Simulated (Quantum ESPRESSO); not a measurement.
## Energy-loss spectra of C at finite momentum

What would EELS show for C at finite q?

Main program and level: Quantum ESPRESSO 7.5; DFT, PBE, plane waves with norm-conserving potentials (PseudoDojo), scalar-relativistic, Liouville-Lanczos linear response at finite momentum transfer.

## Step 1: The structure

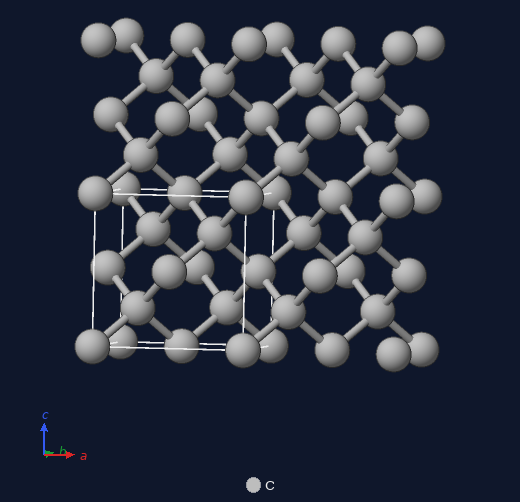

Start, viewed slightly off an axis; carbon light grey. 2×1×2 cells are drawn. This picture shows the conventional cell, with its axes. Bonds to atoms that aren't drawn are left out. Some periodic images of atoms are drawn too.

## Step 2: Ground state

The self-consistent density comes first; it also tells whether there is a gap, which decides the occupations and the need for a Drude term.

This step: DFT, PBE, plane waves with norm-conserving potentials (PseudoDojo), scalar-relativistic, ground state (Quantum ESPRESSO 7.5).

The input, scf.in:

```
&control
  calculation = 'scf'
  prefix = 'x'
  outdir = './tmp'
  pseudo_dir = './'
  verbosity = 'high'
/
&system
  ibrav = 0
  nat = 2
  ntyp = 1
  ecutwfc = 70
  occupations = 'smearing'
  smearing = 'fd'
  degauss = 0.003675
  nbnd = 8
/
&electrons
  conv_thr = 1e-09
  electron_maxstep = 100
/
ATOMIC_SPECIES
  C 1.0 C.upf
CELL_PARAMETERS angstrom
  0.000000000000 1.783370000000 1.783370000000
  1.783370000000 0.000000000000 1.783370000000
  1.783370000000 1.783370000000 0.000000000000
ATOMIC_POSITIONS crystal
  C 0.750000000000 0.750000000000 0.750000000000
  C 0.500000000000 0.500000000000 0.500000000000
K_POINTS automatic
  11 11 11 0 0 0
```

Run with:

```console
$ mpirun -n 4 pw.x -nk 4 -in scf.in
```

Log:

```text
for quantum simulation of materials; please cite

     using ibrav=0 with symmetry is DISCOURAGED, use correct ibrav instead

     G-vector sticks info
     --------------------
     sticks:   dense  smooth     PW     G-vecs:    dense   smooth      PW
     Sum         433     433    151                 5985     5985    1139

     Using Slab Decomposition

     bravais-lattice index     =            0
     lattice parameter (alat)  =       4.7660  a.u.
[...]
hartree contribution      =       1.93157650 Ry
     xc contribution           =      -8.67978895 Ry
     ewald contribution        =     -25.57468850 Ry

     convergence has been achieved in   7 iterations

     XML data file, charge density, pseudopotentials, collected wavefunctions

                                        0.00s GPU  (     342 calls)

=------------------------------------------------------------------------------=
   JOB DONE.
=------------------------------------------------------------------------------=
[key lines of the parts left out:]
!    total energy              =     -24.07457409 Ry
the Fermi energy is    15.8182 ev
```

The job ended after 1.5 s (4 MPI ranks of Arm Neoverse V2, shared host; peak memory 0.04 GiB).

This step gave:

- total energy: -24.07 Ry
- gap on the k-mesh: 4.181 eV
- direct gap on the mesh: 5.623 eV

There is a gap, 4.18 eV on this mesh (points off the mesh can give less).

## Step 3: Ground state with the final occupations

The ground state once more, with the occupations that the first run showed to fit.

scf.in, as its differences from that of step 2:

```diff
@@ -12,6 +12,3 @@
   ecutwfc = 70
-  occupations = 'smearing'
-  smearing = 'fd'
-  degauss = 0.003675
-  nbnd = 8
+  occupations = 'fixed'
 /
```

Run with:

```console
$ mpirun -n 4 pw.x -nk 4 -in scf.in
```

Log:

```text
[banner, memory and clock lines left out]

     using ibrav=0 with symmetry is DISCOURAGED, use correct ibrav instead

     G-vector sticks info

     bravais-lattice index     =            0
     lattice parameter (alat)  =       4.7660  a.u.
     unit-cell volume          =      76.5510 (a.u.)^3
     number of atoms/cell      =            2
     number of atomic types    =            1
     number of electrons       =         8.00
     number of Kohn-Sham states=            4
[...]
!    total energy              =     -24.07457409 Ry
     estimated scf accuracy    <          1.1E-10 Ry

     The total energy is the sum of the following terms:
     one-electron contribution =       8.24832158 Ry
     hartree contribution      =       1.93158642 Ry
     xc contribution           =      -8.67979359 Ry
     ewald contribution        =     -25.57468850 Ry

     convergence has been achieved in   8 iterations

     XML data file, charge density, pseudopotentials, collected wavefunctions

                                        0.00s GPU  (     477 calls)
```

The job ended after 1.4 s (4 MPI ranks; peak memory 0.04 GiB).

## Step 4: Loss function, TDDFT

The inverse dielectric function at finite momentum is what electrons and inelastic X-rays measure.

This step: DFT, PBE, plane waves with norm-conserving potentials (PseudoDojo), scalar-relativistic, Liouville-Lanczos linear response at finite momentum transfer (Quantum ESPRESSO 7.5).

The input, eels.in:

```
&lr_input
  prefix = 'x'
  outdir = './tmp'
  restart = .false.
/
&lr_control
  calculator = 'lanczos'
  itermax = 300
  q1 = 0.12042
  q2 = 0.0
  q3 = 0.0
  approximation = 'TDDFT'
  pseudo_hermitian = .true.
/
```

The input, spectrum.in:

```
&lr_input
  prefix = 'x'
  outdir = './tmp'
  eels = .true.
  itermax0 = 300
  itermax = 20000
  extrapolation = 'osc'
  epsil = 0.02205
  units = 1
  start = 0.0
  end = 40
  increment = 0.08
/
```

Run with:

```console
$ mpirun -n 4 turbo_eels.x -nk 4 -in eels.in
$ turbo_spectrum.x -in spectrum.in
```

Log:

```text
[banner, memory and clock lines left out]

     IMPORTANT: XC functional enforced from input :
     Exchange-correlation= PBE
                           (   1   4   3   4   0   0   0)
     Any further DFT definition will be discarded

     G-vector sticks info

     I. Timrov, N. Vast, R. Gebauer, and S. Baroni,
     Electron energy loss and inelastic x-ray scattering cross sections
     from time-dependent density-functional perturbation theory
     Phys. Rev. B 88, 064301 (2013); ibid. 91, 139901 (2015).

     I. Timrov, N. Vast, R. Gebauer, and S. Baroni,
     to time-dependent density-functional perturbation theory
     Comp. Phys. Commun. 196, 460 (2015).

     O. Motornyi, N. Vast, I. Timrov, O. Baseggio, S. Baroni, and A. Dal Corso
     Electron energy loss spectroscopy of bulk gold with ultrasoft
     pseudopotentials and the Liouville-Lanczos method
     Phys. Rev. B  102, 035156 (2020).

     Using the TDDFT approximation

     Transferred momentum: q = (   0.12042   0.00000   0.00000  ) in units 2*pi/a

     G-vector sticks info

     bravais-lattice index     =            0
     lattice parameter (alat)  =       4.7660  a.u.
     unit-cell volume          =      76.5510 (a.u.)^3
     number of atoms/cell      =            2
     number of atomic types    =            1
     number of electrons       =         8.00
     number of Kohn-Sham states=            4
     kinetic-energy cutoff     =      70.0000  Ry
     charge density cutoff     =     280.0000  Ry
     Exchange-correlation= PBE
                           (   1   4   3   4   0   0   0)

     celldm(1)=   4.766014  celldm(2)=   0.000000  celldm(3)=   0.000000
     celldm(4)=   0.000000  celldm(5)=   0.000000  celldm(6)=   0.000000

     crystal axes: (cart. coord. in units of alat)
               a(1) = (   0.000000   0.707107   0.707107 )
               a(2) = (   0.707107   0.000000   0.707107 )
               a(3) = (   0.707107   0.707107   0.000000 )

     reciprocal axes: (cart. coord. in units 2 pi/alat)
               b(1) = ( -0.707107  0.707107  0.707107 )
               b(2) = (  0.707107 -0.707107  0.707107 )
               b(3) = (  0.707107  0.707107 -0.707107 )

     ./C.upf
     Pseudo is Norm-conserving + core correction, Zval =  4.0
     Generated using ONCVPSP code by D. R. Hamann
     Using radial grid of 1248 points,  4 beta functions with:
                l(1) =   0
                l(2) =   0
                l(3) =   1
                l(4) =   1

     atomic species   valence    mass     pseudopotential
     C                 4.00     1.00000     C ( 1.00)

     48 Sym. Ops., with inversion, found

   Cartesian axes

     site n.     atom                  positions (alat units)
         1        C      tau(   1) = (   1.0606602   1.0606602   1.0606602  )
         2        C      tau(   2) = (   0.7071068   0.7071068   0.7071068  )

     number of k points=   462

     Number of k-points >= 100: set verbosity='high' to print them.

     Dense  grid:     5985 G-vectors     FFT dimensions: (  32,  32,  32)

     The potential is recalculated from file :

     Starting wfcs are    8 atomic wfcs

     Band Structure Calculation
     Davidson diagonalization with overlap

     ethr =  1.00E-11,  avg # of iterations = 12.6

     End of band structure calculation

     Number of k-points >= 100: set verbosity='high' to print the bands.

     highest occupied level (ev):    13.3632

     XML data file, pseudopotentials, collected wavefunctions

     bravais-lattice index     =            0
     lattice parameter (a_0)   =       4.7660  a.u.
     unit-cell volume          =      76.5510 (a.u.)^3
     number of atoms/cell      =            2
     number of atomic types    =            1
     kinetic-energy cut-off    =      70.0000  Ry
     charge density cut-off    =     280.0000  Ry
     Exchange-correlation= PBE
                           (   1   4   3   4   0   0   0)

     celldm(1)=    4.76601  celldm(2)=    0.00000  celldm(3)=    0.00000
     celldm(4)=    0.00000  celldm(5)=    0.00000  celldm(6)=    0.00000

     crystal axes: (cart. coord. in units of a_0)
               a(1) = (  0.0000  0.7071  0.7071 )
               a(2) = (  0.7071  0.0000  0.7071 )
               a(3) = (  0.7071  0.7071  0.0000 )

     reciprocal axes: (cart. coord. in units 2 pi/a_0)
               b(1) = ( -0.7071  0.7071  0.7071 )
               b(2) = (  0.7071 -0.7071  0.7071 )
               b(3) = (  0.7071  0.7071 -0.7071 )

     Atoms inside the unit cell:

   Cartesian axes

     site n.  atom      mass           positions (a_0 units)
        1     C       1.0000   tau( 1) = (    1.06066    1.06066    1.06066  )
        2     C       1.0000   tau( 2) = (    0.70711    0.70711    0.70711  )

      8 Sym.Ops. (no q -> -q+G )

                                    s                        frac. trans.

      isym =  1     identity

 cryst.   s( 1) = (     1          0          0      )
                  (     0          1          0      )
                  (     0          0          1      )

 cart.    s( 1) = (  1.0000000 -0.0000000  0.0000000 )
                  ( -0.0000000  1.0000000  0.0000000 )
                  ( -0.0000000  0.0000000  1.0000000 )

 cryst.   s( 2) = (    -1          0          0      )
                  (    -1          0          1      )
                  (    -1          1          0      )

 cart.    s( 2) = (  1.0000000  0.0000000 -0.0000000 )
                  ( -0.0000000 -1.0000000 -0.0000000 )
                  ( -0.0000000 -0.0000000 -1.0000000 )

 cryst.   s( 3) = (     0         -1          1      )  f =( -0.2500000 )
                  (     0          0          1      )     ( -0.2500000 )
                  (    -1          0          1      )     ( -0.2500000 )

 cart.    s( 3) = (  1.0000000 -0.0000000 -0.0000000 )  f =( -0.3535534 )
                  ( -0.0000000 -0.0000000  1.0000000 )     ( -0.3535534 )
                  ( -0.0000000 -1.0000000  0.0000000 )     ( -0.3535534 )

 cryst.   s( 4) = (     0          1         -1      )  f =( -0.2500000 )
                  (    -1          1          0      )     ( -0.2500000 )
                  (     0          1          0      )     ( -0.2500000 )

 cart.    s( 4) = (  1.0000000  0.0000000  0.0000000 )  f =( -0.3535534 )
                  ( -0.0000000  0.0000000 -1.0000000 )     ( -0.3535534 )
                  ( -0.0000000  1.0000000 -0.0000000 )     ( -0.3535534 )

 cryst.   s( 5) = (     0         -1          1      )  f =( -0.2500000 )
                  (    -1          0          1      )     ( -0.2500000 )
                  (     0          0          1      )     ( -0.2500000 )

 cart.    s( 5) = (  1.0000000 -0.0000000 -0.0000000 )  f =( -0.3535534 )
                  ( -0.0000000  1.0000000 -0.0000000 )     ( -0.3535534 )
                  ( -0.0000000  0.0000000 -1.0000000 )     ( -0.3535534 )

 cryst.   s( 6) = (     0          1         -1      )  f =( -0.2500000 )
                  (     0          1          0      )     ( -0.2500000 )
                  (    -1          1          0      )     ( -0.2500000 )

 cart.    s( 6) = (  1.0000000  0.0000000  0.0000000 )  f =( -0.3535534 )
                  ( -0.0000000 -1.0000000  0.0000000 )     ( -0.3535534 )
                  ( -0.0000000 -0.0000000  1.0000000 )     ( -0.3535534 )

 cryst.   s( 7) = (    -1          0          0      )
                  (    -1          1          0      )
                  (    -1          0          1      )

 cart.    s( 7) = (  1.0000000 -0.0000000  0.0000000 )
                  ( -0.0000000 -0.0000000 -1.0000000 )
                  ( -0.0000000 -1.0000000 -0.0000000 )

 cryst.   s( 8) = (     1          0          0      )
                  (     0          0          1      )
                  (     0          1          0      )

 cart.    s( 8) = (  1.0000000  0.0000000 -0.0000000 )
                  ( -0.0000000  0.0000000  1.0000000 )
                  ( -0.0000000  1.0000000  0.0000000 )

     G cutoff =  161.1050  (   5985 G-vectors)     FFT grid: ( 32, 32, 32)
     number of k points=   462
                       cart. coord. in units 2pi/a_0
        k(    1) = (   0.0000000   0.0000000   0.0000000), wk =   0.0015026
        k(    2) = (   0.1204200   0.0000000   0.0000000), wk =   0.0000000
        k(    3) = (   0.0642824   0.0642824  -0.0642824), wk =   0.0060105
        k(    4) = (   0.1847024   0.0642824  -0.0642824), wk =   0.0000000
        k(    5) = (   0.1285649   0.1285649  -0.1285649), wk =   0.0060105
        k(    6) = (   0.2489849   0.1285649  -0.1285649), wk =   0.0000000
        k(    7) = (   0.1928473   0.1928473  -0.1928473), wk =   0.0060105
        k(    8) = (   0.3132673   0.1928473  -0.1928473), wk =   0.0000000
        k(    9) = (   0.2571297   0.2571297  -0.2571297), wk =   0.0060105
        k(   10) = (   0.3775497   0.2571297  -0.2571297), wk =   0.0000000
        k(   11) = (   0.3214122   0.3214122  -0.3214122), wk =   0.0060105
        k(   12) = (   0.4418322   0.3214122  -0.3214122), wk =   0.0000000
        k(   13) = (   0.1285649  -0.0000000   0.0000000), wk =   0.0015026
        k(   14) = (   0.2489849  -0.0000000   0.0000000), wk =   0.0000000
        k(   15) = (   0.1928473   0.0642824  -0.0642824), wk =   0.0060105
        k(   16) = (   0.3132673   0.0642824  -0.0642824), wk =   0.0000000
[...]
k(  455) = (   0.6428243   0.3856946  -0.0000000), wk =   0.0060105
        k(  456) = (   0.7632443   0.3856946  -0.0000000), wk =   0.0000000
        k(  457) = (  -0.6428243   0.3856946  -0.0000000), wk =   0.0060105
        k(  458) = (  -0.5224043   0.3856946  -0.0000000), wk =   0.0000000
        k(  459) = (  -0.3856946   0.6428243   0.0000000), wk =   0.0060105
        k(  460) = (  -0.2652746   0.6428243   0.0000000), wk =   0.0000000
        k(  461) = (   0.3856946   0.6428243  -0.0000000), wk =   0.0060105
        k(  462) = (   0.5061146   0.6428243  -0.0000000), wk =   0.0000000

     ./C.upf
     Pseudo is Norm-conserving + core correction, Zval =  4.0
     Generated using ONCVPSP code by D. R. Hamann
     Using radial grid of 1248 points,  4 beta functions with:
                l(1) =   0
                l(2) =   0
                l(3) =   1
                l(4) =   1

     LANCZOS LINEAR-RESPONSE SPECTRUM CALCULATION

     Using the pseudo-Hermitian Lanczos algorithm

     Number of Lanczos iterations =    300

     Lanczos iteration:      1
     alpha(00000001)=  0.000000
     beta (00000001)=  0.319860
     gamma(00000001)=  0.319860
     z1=       1  0.000000000000000E+00  0.000000000000000E+00

     Lanczos iteration:      2
     alpha(00000002)=  0.000000
     beta (00000002)=  5.423427
     gamma(00000002)=  5.423427
     z1=       1  0.589775194779637E-01 -0.326859592964167E-18

     Lanczos iteration:      3
     alpha(00000003)=  0.000000
     beta (00000003)= 32.915716
     gamma(00000003)= 32.915716
     z1=       1  0.000000000000000E+00  0.000000000000000E+00

     Lanczos iteration:      4
     alpha(00000004)=  0.000000
     beta (00000004)= 48.268017
     gamma(00000004)= 48.268017
     z1=       1 -0.402189151351250E-01 -0.226006387230552E-15

     Lanczos iteration:      5
     alpha(00000005)=  0.000000
     beta (00000005)= 31.195217
     gamma(00000005)= 31.195217
     z1=       1  0.000000000000000E+00  0.000000000000000E+00

     Lanczos iteration:      6
     alpha(00000006)=  0.000000
     beta (00000006)= 33.837250
     gamma(00000006)= 33.837250
     z1=       1  0.370785983081486E-01  0.924345802604966E-15

     Lanczos iteration:      7
     alpha(00000007)=  0.000000
     beta (00000007)= 29.780222
     gamma(00000007)= 29.780222
     z1=       1  0.000000000000000E+00  0.000000000000000E+00

     Lanczos iteration:      8
     alpha(00000008)=  0.000000
     beta (00000008)= 34.850943
     gamma(00000008)= 34.850943
     z1=       1 -0.316837599099637E-01 -0.172282549008447E-14

     Lanczos iteration:      9
     alpha(00000009)=  0.000000
     beta (00000009)= 32.684237
     gamma(00000009)= 32.684237
     z1=       1  0.000000000000000E+00  0.000000000000000E+00

     Lanczos iteration:     10
     alpha(00000010)=  0.000000
     beta (00000010)= 35.476734
     gamma(00000010)= 35.476734
     z1=       1  0.291898213934094E-01  0.260902843497007E-14

[... 280 further cycles ...]
     Lanczos iteration:    291
     alpha(00000291)=  0.000000
     beta (00000291)= 34.791174
     gamma(00000291)= 34.791174
     z1=       1  0.000000000000000E+00  0.000000000000000E+00

     Lanczos iteration:    292
     alpha(00000292)=  0.000000
     beta (00000292)= 35.026223
     gamma(00000292)= 35.026223
     z1=       1 -0.962733255516816E-03 -0.230455281385860E-15

     Lanczos iteration:    293
     alpha(00000293)=  0.000000
     beta (00000293)= 34.904881
     gamma(00000293)= 34.904881
     z1=       1  0.000000000000000E+00  0.000000000000000E+00

     Lanczos iteration:    294
     alpha(00000294)=  0.000000
     beta (00000294)= 35.190182
     gamma(00000294)= 35.190182
     z1=       1  0.954927709820894E-03  0.177579169534698E-16

     Lanczos iteration:    295
     alpha(00000295)=  0.000000
     beta (00000295)= 34.697021
     gamma(00000295)= 34.697021
     z1=       1  0.000000000000000E+00  0.000000000000000E+00

     Lanczos iteration:    296
     alpha(00000296)=  0.000000
     beta (00000296)= 35.206728
     gamma(00000296)= 35.206728
     z1=       1 -0.941102357187740E-03  0.200708906832021E-15

     Lanczos iteration:    297
     alpha(00000297)=  0.000000
     beta (00000297)= 34.965216
     gamma(00000297)= 34.965216
     z1=       1  0.000000000000000E+00  0.000000000000000E+00

     Lanczos iteration:    298
     alpha(00000298)=  0.000000
     beta (00000298)= 35.194132
     gamma(00000298)= 35.194132
     z1=       1  0.934980770932867E-03 -0.423753850795654E-15

     Lanczos iteration:    299
     alpha(00000299)=  0.000000
     beta (00000299)= 34.765268
     gamma(00000299)= 34.765268
     z1=       1  0.000000000000000E+00  0.000000000000000E+00

     Lanczos iteration:    300
     alpha(00000300)=  0.000000
     beta (00000300)= 35.207773
     gamma(00000300)= 35.207773
     z1=       1 -0.923229253832157E-03  0.647178870289597E-15
     End of Lanczos iterations

     Finished linear response calculation...

                                        0.00s GPU  (     150 calls)
                                        0.00s GPU  (    8700 calls)

     US routines

     EELS routines
                                        0.00s GPU  (     150 calls)
```

It took 41 s on 4 MPI ranks; peak memory 0.08 GiB; 2.7 min of CPU time.

Read-outs, printed or worked out from the files:

- f-sum rule violated by: 35.66 %
- centre of weight of the strongest loss peak in the window: 34.22 eV

(Part 1 of 2 ends here.)

[Machine, clock, banner and «Message from routine» lines are left out of the logs.]

[Logs are printed without paths, hosts, clocks, repeated set-up lines and the standing remarks that a program may print on its own settings, such as how far it seeks lower states.]

[Hosts, paths, dates, database ids (printed as entryN), source tags and the programs' standing remarks are cut or masked in the printed files.]
